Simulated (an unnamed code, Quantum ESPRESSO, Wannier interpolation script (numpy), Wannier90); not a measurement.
# VAu4: Hall response at cheaper and tighter settings, part 3 of 3

Aim: repeat the whole chain for VAu4 with tighter settings, and see what each step buys.

unnamed code; PBE, plane waves, spinors with spin–orbit coupling; Wannier interpolation.

So far. Step 8 (Self-consistent run, the unnamed code): The run ends ferromagnetic, in the typed pattern. Step 8 (Self-consistent run, the unnamed code): Against the run before, the free energy moves by -15 meV an atom.

**10. Interpolation on dense meshes**

Level of this step: Wannier interpolation of PBE plane-wave DFT on spinors with spin-orbit coupling, norm-conserving fully relativistic potentials; rigid bands, intrinsic parts; majority spin along the axis (Wannier interpolation script (numpy)).

The script again builds its own model from the overlaps and sums it.

File berry.in:

```
seed = w
model = projections
fermi_energy = 19.49412
temperature = 300
threads = 8
electrons = 49
moments = -0.000 0.000 1.720  -0.000 0.000 0.000  -0.000 0.000 0.000  0.000 -0.000 0.000  0.000 -0.000 0.000
meshes = 15 15 15  35 35 35  55 55 55
reduce_mesh = true
outer_window = 9.74 57.07
frozen_window = 9.74 23.49
subspace_iterations = 15
spread_steps = 150
start = atomic
l_leaves_out = 2 8 9 10 11  # p shells of the metals
broadening = 0.05
plane = -0.5 -0.5 -0.0  1 0 0  0 1 0
plane_points = 61
node_window = 0.2
node_mesh = 10
tight_binding_limit = true
bands_file = bands.tsv
path = 0 0 0  -0.5 0.5 -0  -0.5 0.5 0.5  0 0 0  -0.34636786 -0.34636786 0.34636786  -0.65363214 0.34636786 0.65363214
check_window = 1.5
```

Launch:

```
> python berry.py berry.in
```

The program printed:

```text
Wannier interpolation of Berry-phase quantities

 bands 214, functions 90, k-points 125 (5 5 5), neighbours 12
 states in the outer window: 166 to 173; frozen: 58 to 63
 subspace: Omega_I = 72.8255 A^2 after 15 iterations; least singular value of the projections 7.33e-02; spread descent 150 steps; share on the trial orbitals 0.9906
 total spread 96.2394 A^2
   n      centre (A)                     spread (A^2)
   1   -0.2324    0.5894    0.3624     1.3364
   2   -0.6287    0.3220    0.0599     1.2752
   3   -0.1040    0.1720   -0.7007     1.3207
   4   -0.0208    0.0396   -0.7502     1.2165
   5    0.7606   -0.0403    0.0486     1.2608
   6    0.7008    0.1387    0.0421     1.2694
[...]
sums are averaged over 8 operations of the point group (0 with time reversal)
 Fermi level of the model for 49 electrons at 300 K: 19.5011 eV (+7 meV from the typed one)

 bands on the path within 1.5 eV of the Fermi level: miss against the run's own, r.m.s. 3.8 meV, largest 18 meV (1384 levels)
 model ready after 529 s

 anomalous Hall conductivity at the Fermi level (S/cm)
   mesh            T = 0: yz          zx          xy    |  T: yz          zx          xy       seconds   points summed
   15   15   15          0.0         0.0     -1291.9  |         0.0         0.0     -1200.3      15.4      3375
   35   35   35          0.0         0.0     -1191.8  |         0.0         0.0     -1169.4      27.1      6500
   55   55   55          0.0         0.0     -1396.6  |         0.0         0.0     -1186.0     102.2     23250
 mesh 15 15 15: spin Hall z:xy x:yz y:zx     473.1     569.9     722.8; orbital    1221.1     869.2    1151.9; Nernst   0.000   0.000   1.673
 mesh 35 35 35: spin Hall z:xy x:yz y:zx     474.5     668.4     719.4; orbital    1233.8     859.8    1147.1; Nernst   0.000   0.000   1.286
 mesh 55 55 55: spin Hall z:xy x:yz y:zx     470.9     660.6     724.6; orbital    1229.9     862.7    1150.8; Nernst   0.000   0.000   1.339
 without the off-diagonal position elements, mesh 35 35 35, at T:         0.0         0.0     -1173.6
 largest part removed by the averaging on the shifted mesh 15 15 15 (noise of model and mesh): ahc 28, shc 71, ohc 91

 at the Fermi level, T = 300 K: states below 49.000, density of states 4.049 /eV a cell
 anomalous Nernst conductivity yz zx xy (A/(m K)):     0.000     0.000     1.339
 plasma energies xx yy zz (eV):    2.919    2.919    3.175
 spin moment of the model (muB):    0.000    0.000    1.993
 orbital moment about the atoms (muB):   0.0000   0.0000   0.0706
 spin Hall conductivity ((hbar/e) S/cm); rows current, columns field
   x         0.0        0.0      330.2
             0.0        0.0      660.6
          -103.2     -724.6        0.0
   y         0.0        0.0     -660.6
             0.0        0.0      330.2
           724.6     -103.2        0.0
   z       -52.7      470.9        0.0
          -470.9      -52.7        0.0
             0.0        0.0      -50.2
 orbital (atom-centred) Hall conductivity ((hbar/e) S/cm); rows current, columns field
   x         0.0        0.0       81.9
             0.0        0.0      862.7
           -26.3    -1150.8        0.0
   y         0.0        0.0     -862.7
             0.0        0.0       81.9
          1150.8      -26.3        0.0
   z      -173.2     1229.9        0.0
         -1229.9     -173.2        0.0
             0.0        0.0     -170.2
[...]
curvature map on 61 x 61 points: largest |Omega| x y z (A^2)      765.8      299.9       95.7

 touching points of neighbouring bands within 0.2 eV: 40 found (80 s; the search isn't exhaustive)
    k (fractional)              lower band  E-EF (eV)  Chern number
   0.3925  -0.3895   0.4487       49      -0.043 line or unresolved
  -0.3737   0.4862   0.0351       49       0.177       -1
   0.4450  -0.4433  -0.3939       49      -0.043 line or unresolved
  -0.2788  -0.1914  -0.3759       50       0.146 line or unresolved
   0.0634   0.0633   0.4365       49       0.191 line or unresolved
  -0.4075   0.4074   0.4096       49      -0.045 line or unresolved
  -0.2009   0.0638  -0.0495       47      -0.200 line or unresolved
   0.1058  -0.1056  -0.4502       48      -0.007 line or unresolved
   0.4346   0.4366   0.0640       49       0.190 line or unresolved
   0.2255   0.2250   0.2774       50       0.173       +1
   0.4006   0.1298   0.1374       50       0.128 line or unresolved
   0.3636   0.4367  -0.3522       51       0.113 line or unresolved
   0.2747   0.2750   0.2246       50       0.173       -1
  -0.4325   0.2402   0.3363       48      -0.144       +1
   0.0326  -0.1446   0.4877       49       0.178       +1
  -0.3840  -0.2546  -0.1068       50       0.149       -1
  -0.3674   0.3675  -0.0670       48      -0.031 line or unresolved
  -0.3504  -0.1834  -0.2288       50       0.162       -1
  -0.4360  -0.4331  -0.0678       49       0.188 line or unresolved
   0.2543   0.1070   0.3829       50       0.148       -1
  -0.0314   0.1450  -0.4886       49       0.177       -1
  -0.1089  -0.2539  -0.2542       50       0.149       +1
  -0.3466  -0.3441  -0.1530       50       0.158 line or unresolved
   0.4430  -0.2394   0.3545       50       0.099       +1
  -0.1925  -0.4904  -0.1055       50       0.159       +1
   0.3837   0.2545   0.1075       50       0.149       +1
  -0.0772   0.0772   0.3824       48      -0.037 line or unresolved
   0.0656  -0.1983   0.1821       47      -0.189 line or unresolved
   0.3724  -0.4885  -0.0304       49       0.176       +1
  -0.4585  -0.3447   0.3550       51       0.108 line or unresolved
  -0.0674   0.0674   0.3682       48      -0.031 line or unresolved
   0.2352  -0.2354  -0.2413       48      -0.103 line or unresolved
  -0.3316   0.3317  -0.0219       48       0.026 line or unresolved
   0.1989  -0.0659   0.0494       47      -0.191 line or unresolved
  -0.1045  -0.2125  -0.4902       50       0.160       -1
  -0.1147   0.4048   0.0553       49      -0.152       +1
  -0.2392   0.2393  -0.2280       48      -0.092 line or unresolved
   0.4868   0.1958   0.2136       50       0.158       -1
  -0.1449   0.3366  -0.4320       48      -0.143       -1
  -0.0491   0.1717   0.0707       47      -0.167 line or unresolved

 done after 844 s
```

It took 14 min on 8 threads of Arm Neoverse V2, shared host; peak memory 4.9 GiB.

The model follows the run's bands within 1.5 eV of the Fermi energy to 3.8 meV r.m.s. and 18 meV at worst, inside the 50 and 400 meV that were set as limits.

On the meshes from coarse to fine the Hall conductivity along the spin axis at 300 K reads -1200, -1169 and -1186 S/cm. The last step changes it by about 1 %, so at the Fermi energy the sum has settled for this model.

On the meshes from coarse to fine the spin Hall component z:xy at 300 K reads 473, 474 and 471 (hbar/e) S/cm. The last step changes it by under 1 %, so at the Fermi energy the sum has settled for this model.

**11. The runs together**

```
                              run  Hall conductivity along the spin axis (S/cm)  spin Hall conductivity ((hbar/e) S/cm)  miss along the path near the Fermi energy, r.m.s. (eV)
 800 eV, SCF 5×5×5, Wannier 3×3×3                                         -1142                                     455                                                  0.0249
 910 eV, SCF 6×6×6, Wannier 4×4×4                                         -1183                                     451                                                 0.00581
1140 eV, SCF 8×8×8, Wannier 5×5×5                                         -1186                                     471                                                 0.00382
```

The runs together. The anomalous Hall conductivity by shift of the Fermi energy, zero at the neutral filling:

```
shift of the Fermi energy (eV)  800 eV, SCF 5×5×5, Wannier 3×3×3 (S/cm)  910 eV, SCF 6×6×6, Wannier 4×4×4 (S/cm)  1140 eV, SCF 8×8×8, Wannier 5×5×5 (S/cm)
                          -1.4                                      339                                      378                                       373
                          -1.2                                      151                                      125                                       116
                          -1.0                                     83.3                                      101                                       124
                          -0.8                                     20.5                                     44.4                                      42.4
                          -0.6                                     -224                                     -219                                      -249
                          -0.4                                     -309                                     -388                                      -378
                          -0.2                                     -913                                    -1023                                      -965
                           0.0                                    -1142                                    -1183                                     -1186
                           0.2                                    -1064                                     -984                                      -934
                           0.4                                     -312                                     -294                                      -312
                           0.6                                     -321                                     -307                                      -280
                           0.8                                     -170                                     -108                                      -106
                           1.0                                      291                                      355                                       299
                           1.2                                     -177                                     -223                                      -230
                           1.4                                     1036                                      948                                      1031
```

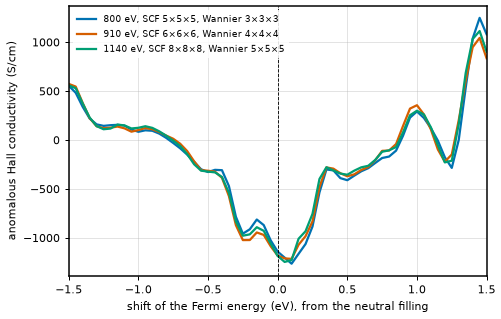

Anomalous Hall conductivity against shift of the Fermi energy.

**12. What came out**

```json
{
  "Hall conductivity along the spin axis, 800 eV, SCF 5×5×5, Wannier 3×3×3": "-1142 S/cm",
  "Hall conductivity along the spin axis, 910 eV, SCF 6×6×6, Wannier 4×4×4": "-1183 S/cm",
  "Hall conductivity along the spin axis, 1140 eV, SCF 8×8×8, Wannier 5×5×5": "-1186 S/cm"
}
```

In words: From the first to the last of the runs compared the Hall conductivity along the spin axis goes from -1142 to -1186 S/cm; the last two runs differ by about 3, less than the last mesh step of their own sums (36), so at the Fermi energy no effect of these settings is shown. The key l_leaves_out is set in some of the runs alone, so the orbital Hall values in their logs rest on different operators. The spin Hall value goes 455 → 451 → 471. Even the last cutoff lies under the one recommended for the potentials. The net moment goes 1.98 → 1.97 → 1.99 μB, and the miss along the path 25 → 5.8 → 3.8 meV. Only the intrinsic part is computed; wherever there are carriers, scattering adds side-jump and skew parts of either sign. The typed magnetic state was kept; it was not shown to be the lowest, and a real sample may order otherwise. The cell comes from a database of computed structures and need not be a phase that has been made.

[Logs and program files are shortened in this print: banners, set-up blocks, solver, clock and traceback lines can be left out without a mark of their own.]

[Logs are printed without paths, hosts, clocks, repeated set-up lines and the standing remarks that a program may print on its own settings, such as how far it seeks lower states.]

[Hosts, paths, dates, database ids (printed as entryN), source tags and the programs' standing remarks are cut or masked in the printed files.]

[Where a cell is said to come from a database of computed structures, the database is the Materials Project.]

[Lattice constants of own cells that a recipe calls measured were typed without a cited source.]

[This study's Quantum ESPRESSO runs used version 7.5.]
